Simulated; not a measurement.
# How long are the bonds of Al₀.₀₉₄Ga₀.₉₀₆N?

A wurtzite-type alloy, Al₀.₀₉₄Ga₀.₉₀₆N, in a cell of 128 atoms. Computed with PBE (a plane-wave cutoff of 420 eV and 2 × 2 × 2 k-points). The mixed sites were filled with the most evenly mixed of several hundred random fillings, and cell and atoms were relaxed.

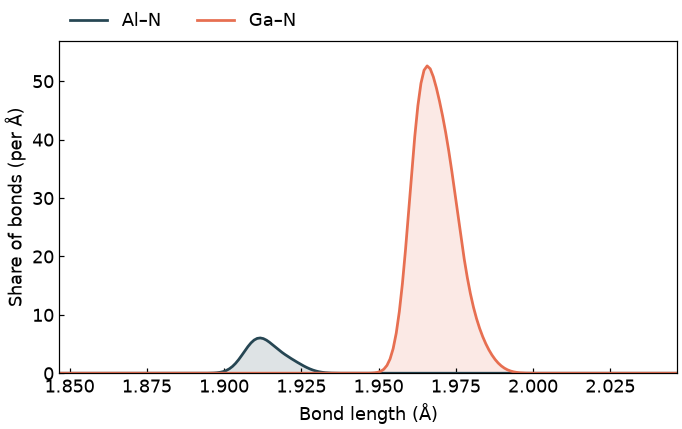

Al–N bonds average 1.914 Å and Ga–N bonds 1.969 Å. That is a difference of 0.05 Å between atoms that share one kind of site, so the atoms round them have to move. The mean over all bonds is 1.963 Å. The curves are smoothed by 0.004 Å.

The run (cell relaxation, PBE, Al3Ga29N32, 128 atoms, k-mesh 2×2×2, cutoff 420 eV) took 25 min on 4 threads of Arm Neoverse V2, shared host.
